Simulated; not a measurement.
# Meshes and cutoff for the phonons of NaI (Fm-3m), part 3 of 3

Aim: how dense must the meshes and how high the cutoff be for the phonons of NaI (Fm-3m)?

DFT PBE, scalar-relativistic, plane waves, PAW.

So far, highest frequency on the path or at a solved wavevector (cm⁻¹): 164 in steps 3, 4, 6, 10 and 11. The relaxed cell has a = 6.528 Å (conventional setting).

**13. Side by side**

Times are for 4 threads of Arm Neoverse V2, shared host. The series side by side:

```csv
no.,k-mesh,lowest mode on the q mesh (acoustic modes at Γ apart) (cm⁻¹),highest frequency on the path or at a solved wavevector (cm⁻¹),time,memory (GiB)
1,6×6×6,38.74,164,16 s,0.56
2,8×8×8,38.75,164,29 s,0.74
3,12×12×12,38.75,164,60 s,1.4
```

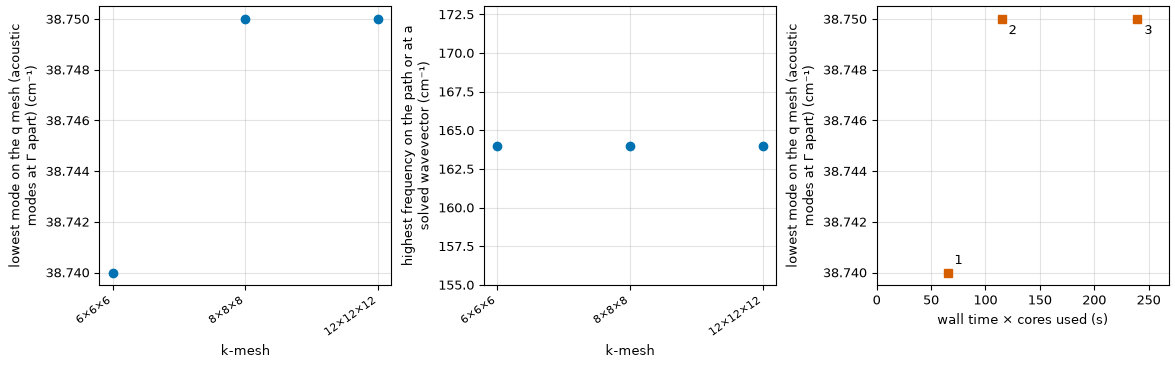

The series as plots; the last panel sets the first result against cost, with the runs numbered as in the table.

The phonon density of states has structure finer than the step of the table below, so its rows give means over 10 cm⁻¹, whole bins alone (the curve runs from 1 to 165 cm⁻¹). Peaks (cm⁻¹: height): 6×6×6 45.0: 0.168, 65.0: 0.108, 101.0: 0.127; 8×8×8 45.0: 0.167, 65.0: 0.108, 101.0: 0.127; 12×12×12 45.0: 0.167, 65.0: 0.108, 101.0: 0.127.

The runs together. The phonon density of states by wavenumber; means over each step; values in 1/cm⁻¹/cell:

```csv
wavenumber (cm⁻¹),6×6×6,8×8×8,12×12×12
10,0.00133,0.00133,0.00133
20,0.00677,0.00676,0.00676
30,0.0224,0.0224,0.0224
40,0.0915,0.0914,0.0914
50,0.0873,0.0875,0.0875
60,0.0528,0.0528,0.0528
70,0.0377,0.0378,0.0378
80,7.0e-6,7.0e-6,7.0e-6
90,0.00135,0.00133,0.00133
100,0.0840,0.0839,0.0839
110,0.101,0.101,0.101
120,0.0304,0.0305,0.0305
130,0.0176,0.0176,0.0176
140,0.0201,0.0201,0.0201
150,0.0233,0.0233,0.0233
160,0.0227,0.0227,0.0227
```

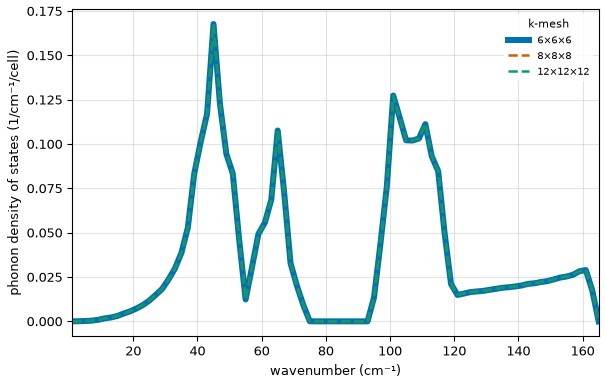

Phonon density of states against wavenumber.

The runs together, line C_V. The C_V, 6×6×6 = 8×8×8 = 12×12×12 by temperature:

```csv
temperature (K),"C_V, 6×6×6 = 8×8×8 = 12×12×12 (J/mol-atom/K)"
0,0
50,15.8
100,21.8
150,23.4
200,24.1
250,24.4
300,24.5
350,24.6
400,24.7
450,24.8
500,24.8
550,24.8
600,24.8
650,24.9
700,24.9
750,24.9
800,24.9
850,24.9
900,24.9
950,24.9
1000,24.9
```

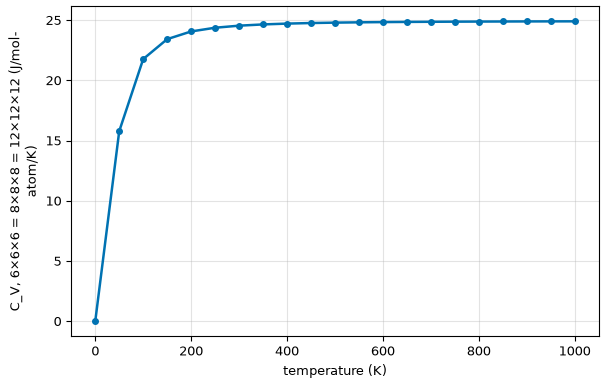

C_V, 6×6×6 = 8×8×8 = 12×12×12 against temperature.

**14. Another cutoff, cutoff 170 eV, q mesh 2×2×2**

The cutoff is set to 170 eV on a small fixed q mesh.

File input.yaml:

```yaml
crystal:
  lattice:
    - [0.0, 3.2640968181, 3.2640968181]
    - [3.2640968181, 0.0, 3.2640968181]
    - [3.2640968181, 3.2640968181, 0.0]
  atoms:
    - { symbol: Na, position: [0.0, 0.0, 0.0] }
    - { symbol: I, position: [0.5, 0.5, 0.5] }
kpoints:
  mp_grid: { grid: [8, 8, 8] }
hamiltonian:
  xc: pbe
scf:
  occupations: { method: fixed }
output:
  eigenvalues: true
phonons:
  method: dfpt
  qmesh: [2, 2, 2]
  temperatures: { t_max: 1000, t_step: 50 }
  qpath:
    path:
      - [[0.0, 0.0, 0.0], [0.5, 0.0, 0.5], [0.625, 0.25, 0.625]]
      - [[0.375, 0.375, 0.75], [0.0, 0.0, 0.0], [0.5, 0.5, 0.5], [0.5, 0.25, 0.75], [0.5, 0.0, 0.5]]
    npoints: 10
basis:
  ecutwfc: 170
```

Command:

```
dft run input.yaml --threads 4 --pin off --max-ram 7168MiB --backend cpu --events-out ev --progress --plain --runs-dir out
```

Numbers of over 12 decimals in the logs are rounded to 6 here.

Log:

```text
Warning: basis.ecutwfc = 170 eV is below the records' recommended 420 eV, and the density's cutoff is lower with it unless basis.ecutrho_ratio is high enough to keep the records' density cutoff: compare with a run at a higher cutoff
[...]
Crystal: 2 atoms, lattice volume = 69.554 Å³
Basis set: ecut = 170 eV, 339 PW (Γ), exchange–correlation on 40×40×40 points (8 copies of the dense FFT grid, shifted against one another)
Bands: 17, of which v1, the nominal top of the filled ones, is band 13 counted from 1 (12 counted from 0)
Symmetry: 48 space group operations
k-points: 29 of 512
[...]
SCF iter   1: F=—  HF=-8963.502659 eV  |F-HF|=—  |Δ(HF+E_count)|=         —  Δρ=1.02e-1  dr2=3.21e0  ethr=1.77e-3  ⟨swp⟩=4.3  Hψ=2274  notcnv=0  defer=23
[...]
SCF iter   8: F=-8959.883013 eV  HF=-8959.883013 eV  |F-HF|=1.64e-11  |Δ(HF+E_count)|=   2.88e-9  Δρ=1.46e-7  dr2=7.78e-12  ethr=1.00e-12  ⟨swp⟩=5.1  Hψ=2625  notcnv=0
SCF 1 converged in 8 iterations: F = -8959.883013 eV  dr2 = 7.78e-12
[...]
k-points: 59 of 512 (irreducible under 8 space group operations, time reversal used)
[...]
SCF iter   3: F=-8959.883013 eV  HF=-8959.883013 eV  |F-HF|=3.64e-12  |Δ(HF+E_count)|=  7.28e-12  Δρ=9.41e-8  dr2=5.45e-12  ethr=1.00e-12  ⟨swp⟩=1.0  Hψ=2242  notcnv=0
SCF 2 converged in 3 iterations: F = -8959.883013 eV  dr2 = 5.45e-12
[...]
SCF converged after 8 iterations
Free energy (F): -8959.883013 eV
[...]
Internal energy: -8959.883013 eV  (E = F + TS)
E sigma→0 (E₀):  -8959.883013 eV
Fermi energy:    2.602316 eV
[...]
--- Band table (eV; the first three rows and the last of 29) ---
  k-point 0: bands = [... 9 lower, -8.9744, 2.6023, 2.6023, 2.6023, 6.0040, 10.9372, 10.9372, 10.9372]
  k-point 1: bands = [... 9 lower, -8.9380, 2.1869, 2.5704, 2.5704, 6.5150, 10.5138, 11.0997, 11.0997]
  k-point 2: bands = [... 9 lower, -8.8677, 1.3873, 2.4494, 2.4494, 7.3767, 10.2549, 10.9384, 10.9384]
  k-point 28: bands = [... 9 lower, -8.6872, 1.3154, 1.3154, 1.7244, 8.4684, 10.2543, 10.2543, 10.5856]
[...]
ASR residual: 9.845e-2 → 0.000e0 eV/Å²; symmetrization residual: 1.639e-6 eV/Å²
  ASR residual per site (eV/Å²): 9.85e-2 2.37e-2
  Γ frequencies (cm⁻¹): 0.00 0.00 0.00 287.13 287.13 287.13
  Unit cell's response to a homogeneous field, on a k mesh of 8×8×8: 1 representative field direction (Σ response iterations 8)
  ε∞ (high-frequency dielectric tensor):
        3.233636    -0.000000     0.000000
        0.000000     3.233636    -0.000000
        0.000000    -0.000000     3.233636
  ε⁰ (static dielectric tensor): not given — the deck does not say what the cell's rigid motions are, and on a molecule in a box or a wire the rigid rotations would enter the sum over the modes at Γ. For a crystal or a slab, whose only rigid motions are the translations, set phonons.rigid_motions: translations.
  Born effective charges Z* (e; rows j = field, columns β = displacement):
    site 0:
         1.22741    0.00000   -0.00000
        -0.00000    1.22741    0.00000
         0.00000   -0.00000    1.22741
    site 1:
        -1.22741   -0.00000    0.00000
         0.00000   -1.22741   -0.00000
         0.00000    0.00000   -1.22741
  Z* charge neutrality: 4.228e-3 e pre-enforcement
[...]
optical modes at Γ without the LO–TO term, one row a degenerate level:
      ω (cm⁻¹)  modes    IR ((D/Å)²/amu)
        287.13      3             5.3572
  optical modes at Γ + LO–TO along q̂ = [1.0000, 0.0000, 0.0000]:
      ω (cm⁻¹)  modes    IR ((D/Å)²/amu)
        287.13      2             3.5715
        315.24      1             1.7857
  optical modes at Γ + LO–TO along q̂ = [0.0000, 1.0000, 0.0000]:
      ω (cm⁻¹)  modes    IR ((D/Å)²/amu)
        287.13      2             3.5715
        315.24      1             1.7857
  optical modes at Γ + LO–TO along q̂ = [0.0000, 0.0000, 1.0000]:
      ω (cm⁻¹)  modes    IR ((D/Å)²/amu)
        287.13      2             3.5715
        315.24      1             1.7857
--- Phonons (arbitrary-q DFPT): 3 irreducible q on the 2×2×2 mesh ---
[...]
interpolated dispersion: 63 rows × 6 modes
[...]
```

It took 8.8 s on 4 threads of Arm Neoverse V2, shared host; peak memory 0.52 GiB.

The run finished; it serves as a test, and its numbers are not taken as the result.

**15. Another cutoff, cutoff 230 eV, q mesh 2×2×2**

The cutoff is set to 230 eV on a small fixed q mesh.

input.yaml: that of step 14 with these lines changed.

```diff
@@ -26,2 +26,2 @@
 basis:
-  ecutwfc: 170
+  ecutwfc: 230
```

Log:

```text
[...]
Crystal: 2 atoms, lattice volume = 69.554 Å³
Basis set: ecut = 230 eV, 537 PW (Γ), exchange–correlation on 48×48×48 points (8 copies of the dense FFT grid, shifted against one another)
Bands: 17, of which v1, the nominal top of the filled ones, is band 13 counted from 1 (12 counted from 0)
Symmetry: 48 space group operations
k-points: 29 of 512
[...]
SCF iter   1: F=—  HF=-8998.609790 eV  |F-HF|=—  |Δ(HF+E_count)|=         —  Δρ=1.74e-2  dr2=7.03e-2  ethr=1.77e-3  ⟨swp⟩=4.8  Hψ=2441  notcnv=0  defer=52
[...]
SCF iter   8: F=-8998.523445 eV  HF=-8998.523445 eV  |F-HF|=1.82e-12  |Δ(HF+E_count)|=  7.82e-11  Δρ=2.40e-8  dr2=3.02e-13  ethr=1.00e-12  ⟨swp⟩=7.7  Hψ=2425  notcnv=0
SCF 1 converged in 8 iterations: F = -8998.523445 eV  dr2 = 3.02e-13
[...]
k-points: 59 of 512 (irreducible under 8 space group operations, time reversal used)
[...]
SCF iter   2: F=-8998.523445 eV  HF=-8998.523445 eV  |F-HF|=1.82e-12  |Δ(HF+E_count)|=  1.75e-10  Δρ=2.69e-8  dr2=2.40e-13  ethr=1.00e-12  ⟨swp⟩=6.7  Hψ=3731  notcnv=0
SCF 2 converged in 2 iterations: F = -8998.523445 eV  dr2 = 2.40e-13
[...]
SCF converged after 8 iterations
Free energy (F): -8998.523445 eV
[...]
Internal energy: -8998.523445 eV  (E = F + TS)
E sigma→0 (E₀):  -8998.523445 eV
Fermi energy:    2.786278 eV
[...]
--- Band table (eV; the first three rows and the last of 29) ---
  k-point 0: bands = [... 9 lower, -8.2358, 2.7863, 2.7863, 2.7863, 6.3116, 10.7720, 10.7720, 10.7720]
  k-point 1: bands = [... 9 lower, -8.1975, 2.3412, 2.7464, 2.7464, 6.8212, 10.3869, 10.9157, 10.9157]
  k-point 2: bands = [... 9 lower, -8.1030, 1.5475, 2.6477, 2.6477, 7.6139, 10.2498, 10.7707, 10.7707]
  k-point 28: bands = [... 9 lower, -7.8685, 1.4537, 1.4537, 1.9051, 8.5542, 10.2718, 10.2718, 10.6405]
[...]
ASR residual: 1.789e-4 → 0.000e0 eV/Å²; symmetrization residual: 3.601e-6 eV/Å²
  ASR residual per site (eV/Å²): 6.25e-5 1.79e-4
  Γ frequencies (cm⁻¹): 0.00 0.00 0.00 136.89 136.89 136.89
[...]
ε∞ (high-frequency dielectric tensor):
        3.336104    -0.000000     0.000000
       -0.000000     3.336104    -0.000000
       -0.000000     0.000000     3.336104
[...]
Born effective charges Z* (e; rows j = field, columns β = displacement):
    site 0:
         1.21036    0.00000    0.00000
        -0.00000    1.21036   -0.00000
        -0.00000   -0.00000    1.21036
    site 1:
        -1.21036   -0.00000    0.00000
         0.00000   -1.21036    0.00000
         0.00000    0.00000   -1.21036
  Z* charge neutrality: 2.495e-6 e pre-enforcement
[...]
optical modes at Γ without the LO–TO term, one row a degenerate level:
      ω (cm⁻¹)  modes    IR ((D/Å)²/amu)
        136.89      3             5.2094
  optical modes at Γ + LO–TO along q̂ = [1.0000, 0.0000, 0.0000]:
      ω (cm⁻¹)  modes    IR ((D/Å)²/amu)
        136.89      2             3.4729
        186.28      1             1.7365
  optical modes at Γ + LO–TO along q̂ = [0.0000, 1.0000, 0.0000]:
      ω (cm⁻¹)  modes    IR ((D/Å)²/amu)
        136.89      2             3.4729
        186.28      1             1.7365
  optical modes at Γ + LO–TO along q̂ = [0.0000, 0.0000, 1.0000]:
      ω (cm⁻¹)  modes    IR ((D/Å)²/amu)
        136.89      2             3.4729
        186.28      1             1.7365
--- Phonons (arbitrary-q DFPT): 3 irreducible q on the 2×2×2 mesh ---
[...]
interpolated dispersion: 63 rows × 6 modes
[...]
```

The job ended after 10 s (4 threads; peak memory 0.52 GiB; 36 s of CPU time).

The run finished; it serves as a test, and its numbers are not taken as the result.

**16. Another cutoff, cutoff 290 eV, q mesh 2×2×2**

The cutoff is set to 290 eV on a small fixed q mesh.

input.yaml: that of step 15 with these lines changed.

```diff
@@ -26,2 +26,2 @@
 basis:
-  ecutwfc: 230
+  ecutwfc: 290
```

Log:

```text
[...]
Crystal: 2 atoms, lattice volume = 69.554 Å³
Basis set: ecut = 290 eV, 749 PW (Γ), exchange–correlation on 54×54×54 points (8 copies of the dense FFT grid, shifted against one another)
Bands: 17, of which v1, the nominal top of the filled ones, is band 13 counted from 1 (12 counted from 0)
Symmetry: 48 space group operations
k-points: 29 of 512
[...]
SCF iter   1: F=—  HF=-9001.680026 eV  |F-HF|=—  |Δ(HF+E_count)|=         —  Δρ=3.07e-3  dr2=1.74e-3  ethr=1.77e-3  ⟨swp⟩=5.0  Hψ=2485  notcnv=0  defer=52
[...]
SCF iter   7: F=-9001.679254 eV  HF=-9001.679254 eV  |F-HF|=3.64e-12  |Δ(HF+E_count)|=   1.46e-9  Δρ=8.33e-8  dr2=3.53e-12  ethr=1.00e-12  ⟨swp⟩=6.7  Hψ=2892  notcnv=0
SCF 1 converged in 7 iterations: F = -9001.679254 eV  dr2 = 3.53e-12
[...]
k-points: 59 of 512 (irreducible under 8 space group operations, time reversal used)
[...]
SCF iter   2: F=-9001.679254 eV  HF=-9001.679254 eV  |F-HF|=0.00e0  |Δ(HF+E_count)|=  1.24e-10  Δρ=4.48e-8  dr2=6.03e-13  ethr=1.00e-12  ⟨swp⟩=7.9  Hψ=4234  notcnv=0
SCF 2 converged in 2 iterations: F = -9001.679254 eV  dr2 = 6.03e-13
[...]
SCF converged after 7 iterations
Free energy (F): -9001.679254 eV
[...]
Internal energy: -9001.679254 eV  (E = F + TS)
E sigma→0 (E₀):  -9001.679254 eV
Fermi energy:    2.803858 eV
[...]
--- Band table (eV; the first three rows and the last of 29) ---
  k-point 0: bands = [... 9 lower, -8.1528, 2.8039, 2.8039, 2.8039, 6.3710, 10.7613, 10.7613, 10.7613]
  k-point 1: bands = [... 9 lower, -8.1158, 2.3601, 2.7601, 2.7601, 6.8787, 10.3862, 10.9054, 10.9054]
  k-point 2: bands = [... 9 lower, -8.0169, 1.5638, 2.6635, 2.6635, 7.6605, 10.2632, 10.7705, 10.7705]
  k-point 28: bands = [... 9 lower, -7.7878, 1.4601, 1.4601, 1.9137, 8.5697, 10.2654, 10.2654, 10.6563]
[...]
ASR residual: 2.003e-6 → 0.000e0 eV/Å²; symmetrization residual: 1.665e-6 eV/Å²
  ASR residual per site (eV/Å²): 2.00e-6 1.71e-6
  Γ frequencies (cm⁻¹): 0.00 0.00 0.00 102.59 102.59 102.59
[...]
ε∞ (high-frequency dielectric tensor):
        3.332684     0.000000     0.000000
        0.000000     3.332684    -0.000000
       -0.000000     0.000000     3.332684
[...]
Born effective charges Z* (e; rows j = field, columns β = displacement):
    site 0:
         1.21082    0.00000   -0.00000
        -0.00000    1.21082   -0.00000
        -0.00000   -0.00000    1.21082
    site 1:
        -1.21082   -0.00000    0.00000
         0.00000   -1.21082    0.00000
         0.00000    0.00000   -1.21082
  Z* charge neutrality: 3.623e-5 e pre-enforcement
[...]
optical modes at Γ without the LO–TO term, one row a degenerate level:
      ω (cm⁻¹)  modes    IR ((D/Å)²/amu)
        102.59      3             5.2134
  optical modes at Γ + LO–TO along q̂ = [1.0000, 0.0000, 0.0000]:
      ω (cm⁻¹)  modes    IR ((D/Å)²/amu)
        102.59      2             3.4756
        162.83      1             1.7378
  optical modes at Γ + LO–TO along q̂ = [0.0000, 1.0000, 0.0000]:
      ω (cm⁻¹)  modes    IR ((D/Å)²/amu)
        102.59      2             3.4756
        162.83      1             1.7378
  optical modes at Γ + LO–TO along q̂ = [0.0000, 0.0000, 1.0000]:
      ω (cm⁻¹)  modes    IR ((D/Å)²/amu)
        102.59      2             3.4756
        162.83      1             1.7378
--- Phonons (arbitrary-q DFPT): 3 irreducible q on the 2×2×2 mesh ---
[...]
interpolated dispersion: 63 rows × 6 modes
[...]
```

Elapsed: 14 s, on 4 threads; peak memory 0.59 GiB; 53 s of CPU time.

The run finished; it serves as a test, and its numbers are not taken as the result.

**17. Another cutoff, cutoff 360 eV, q mesh 2×2×2**

The cutoff is set to 360 eV on a small fixed q mesh.

input.yaml: that of step 16 with these lines changed.

```diff
@@ -26,2 +26,2 @@
 basis:
-  ecutwfc: 290
+  ecutwfc: 360
```

Log:

```text
[...]
Crystal: 2 atoms, lattice volume = 69.554 Å³
Basis set: ecut = 360 eV, 1067 PW (Γ), exchange–correlation on 60×60×60 points (8 copies of the dense FFT grid, shifted against one another)
Bands: 17, of which v1, the nominal top of the filled ones, is band 13 counted from 1 (12 counted from 0)
Symmetry: 48 space group operations
k-points: 29 of 512
[...]
optical modes at Γ + LO–TO along q̂ = [0.0000, 1.0000, 0.0000]:
      ω (cm⁻¹)  modes    IR ((D/Å)²/amu)
        103.34      2             3.4705
        163.27      1             1.7352
  optical modes at Γ + LO–TO along q̂ = [0.0000, 0.0000, 1.0000]:
      ω (cm⁻¹)  modes    IR ((D/Å)²/amu)
        103.34      2             3.4705
        163.27      1             1.7352
--- Phonons (arbitrary-q DFPT): 3 irreducible q on the 2×2×2 mesh ---
[...]
interpolated dispersion: 63 rows × 6 modes
[...]
[key lines of the parts left out:]
SCF converged after 13 iterations
Free energy (F): -9001.882450 eV
Fermi energy:    2.802757 eV
```

Run time: 17 s. Hardware: 4 threads; peak memory 0.65 GiB.

Frequencies (cm⁻¹) solved at each irreducible wavevector; negative means imaginary. Frequencies by wavevector, by row:

```csv
q in reciprocal lattice units,star,mode 1,mode 2,mode 3,mode 4,mode 5,mode 6
0 0 0,1,0,0,0,103.3,103.3,103.3
0 0 -0.5,4,46.1,46.1,74.3,102.5,102.5,164
0 -0.5 -0.5,3,38.7,38.7,60,107,107,112.8
```

The highest optical mode at the zone centre (no LO-TO term) is 103.3 cm⁻¹, +0.0 cm⁻¹ against the base run.

**18. Another cutoff, cutoff 550 eV, q mesh 2×2×2**

The cutoff is set to 550 eV on a small fixed q mesh.

input.yaml: that of step 17 with these lines changed.

```diff
@@ -26,2 +26,2 @@
 basis:
-  ecutwfc: 360
+  ecutwfc: 550
```

Log:

```text
[...]
Crystal: 2 atoms, lattice volume = 69.554 Å³
Basis set: ecut = 550 eV, 2085 PW (Γ), exchange–correlation on 72×72×72 points (8 copies of the dense FFT grid, shifted against one another)
Bands: 17, of which v1, the nominal top of the filled ones, is band 13 counted from 1 (12 counted from 0)
Symmetry: 48 space group operations
k-points: 29 of 512
[...]
optical modes at Γ + LO–TO along q̂ = [0.0000, 1.0000, 0.0000]:
      ω (cm⁻¹)  modes    IR ((D/Å)²/amu)
        103.32      2             3.4706
        163.26      1             1.7353
  optical modes at Γ + LO–TO along q̂ = [0.0000, 0.0000, 1.0000]:
      ω (cm⁻¹)  modes    IR ((D/Å)²/amu)
        103.32      2             3.4706
        163.26      1             1.7353
--- Phonons (arbitrary-q DFPT): 3 irreducible q on the 2×2×2 mesh ---
[...]
interpolated dispersion: 63 rows × 6 modes
[...]
[key lines of the parts left out:]
SCF converged after 11 iterations
Free energy (F): -9001.886598 eV
Fermi energy:    2.802835 eV
```

The job ended after 31 s (4 threads; peak memory 0.91 GiB).

Frequencies (cm⁻¹) solved at each irreducible wavevector; negative means imaginary. Frequencies by wavevector, by row:

```csv
q in reciprocal lattice units,star,mode 1,mode 2,mode 3,mode 4,mode 5,mode 6
0 0 0,1,0,0,0,103.3,103.3,103.3
0 0 -0.5,4,46.1,46.1,74.3,102.5,102.5,164
0 -0.5 -0.5,3,38.8,38.8,60.1,107,107,112.9
```

The highest optical mode at the zone centre (no LO-TO term) is 103.3 cm⁻¹, +0.0 cm⁻¹ against the base run.

**19. Outcome**

```yaml
mean_frequency_q_mesh_2x2x2: 83.6 cm⁻¹
mean_frequency_q_mesh_3x3x3: 83.1 cm⁻¹
mean_frequency_q_mesh_6x6x6: 83.1 cm⁻¹
highest_optical_mode_at_the_zone_centre_no_lo_to_term_k_mesh_2x2x2: 94.7 cm⁻¹
highest_optical_mode_at_the_zone_centre_no_lo_to_term_k_mesh_4x4x4: 103 cm⁻¹
highest_optical_mode_at_the_zone_centre_no_lo_to_term_k_mesh_6x6x6: 103 cm⁻¹
highest_optical_mode_at_the_zone_centre_no_lo_to_term_k_mesh_8x8x8: 103 cm⁻¹
highest_optical_mode_at_the_zone_centre_no_lo_to_term_k_mesh_12x12x12: 103 cm⁻¹
highest_optical_mode_at_the_zone_centre_no_lo_to_term_cutoff_170_ev: 287 cm⁻¹
highest_optical_mode_at_the_zone_centre_no_lo_to_term_cutoff_230_ev: 137 cm⁻¹
highest_optical_mode_at_the_zone_centre_no_lo_to_term_cutoff_290_ev: 103 cm⁻¹
highest_optical_mode_at_the_zone_centre_no_lo_to_term_cutoff_360_ev: 103 cm⁻¹
highest_optical_mode_at_the_zone_centre_no_lo_to_term_cutoff_550_ev: 103 cm⁻¹
```

In words: Over the whole q mesh series, coarse runs included, the mean frequency runs from 83.1 to 83.6 cm⁻¹; from 2×2×2 on it stays within 0.5 cm⁻¹ of the finest run (6×6×6), against a tolerance of 1.0. The k mesh changes along this series too, so part of the change is its. Over the whole k mesh series, coarse runs included, the lowest mode on the q mesh (acoustic modes at Γ apart) runs from -6.3 to 38.8 cm⁻¹; from 4×4×4 on all solved modes stay within 0.5 cm⁻¹ of the finest run (12×12×12), against a tolerance of 1.6. Over the whole cutoff series, coarse runs included, the lowest mode on the q mesh (acoustic modes at Γ apart) runs from -202.4 to 51.4 cm⁻¹; from 290 eV on all solved modes stay within 0.9 cm⁻¹ of the finest run (550 eV), against a tolerance of 1.6. All runs share the cell relaxed at the base settings, which is not exactly at rest under another k mesh or cutoff. Spin-orbit coupling is left out, which can matter for the heavy elements here. These are harmonic frequencies at zero temperature: anharmonic shifts, linewidths and thermal expansion are left out.

[Logs are printed without paths, hosts, clocks, repeated set-up lines and the standing remarks that a program may print on its own settings, such as how far it seeks lower states.]

[Hosts, paths, dates, database ids (printed as entryN), source tags and the programs' standing remarks are cut or masked in the printed files.]
